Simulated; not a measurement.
# ZnO: from ε₂ to the dielectric constant ε∞

Zincite (ZnO), space group P6₃mc (No. 186), a = 3.230 Å and c = 5.218 Å. The run used PBEsol, for independent particles, on a mesh of 12 × 12 × 7 k-points with the bands interpolated in between, with Gaussian lines of 0.17 eV full width. The field points along the optic axis.

All transitions between bands add to the electrons' share of the dielectric constant, ε∞, each weighted by the inverse of its energy.

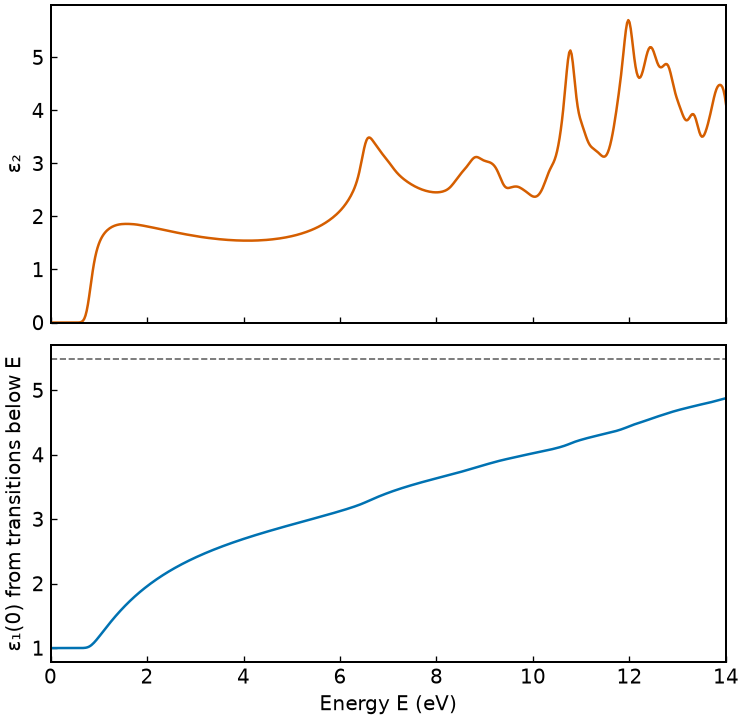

The lower curve adds up the transitions by ε₁(0) = 1 + (2/π) ∫ ε₂(E)/E dE, from zero to the energy on the axis. The dashed line marks where the run's own curve of ε₁ starts, 5.48. Half of what exceeds 1 is reached at 6.5 eV; transitions above 8 eV add 1.84. The integral ends at 4.88; the missing 0.60 belongs to transitions beyond the plot. Weighted with E instead of 1/E, the same integral counts electrons: up to 14 eV it comes to 3.4 electrons for each ZnO.

Local fields, left out here, as a rule lower ε∞. Excitons are missing, so measured absorption is stronger near its onset. PBEsol as a rule gives too small a gap, and with it too large a dielectric constant.

Values given without a source come from calculations.

The run (SCF, optical response and bands, PBEsol, ZnO, 4 atoms, k-mesh 8×8×5, cutoff 420 eV, dense mesh 12×12×7) took 51 s on 4 threads of Intel Xeon at 2.50GHz (Skylake/Cascade Lake), shared host.
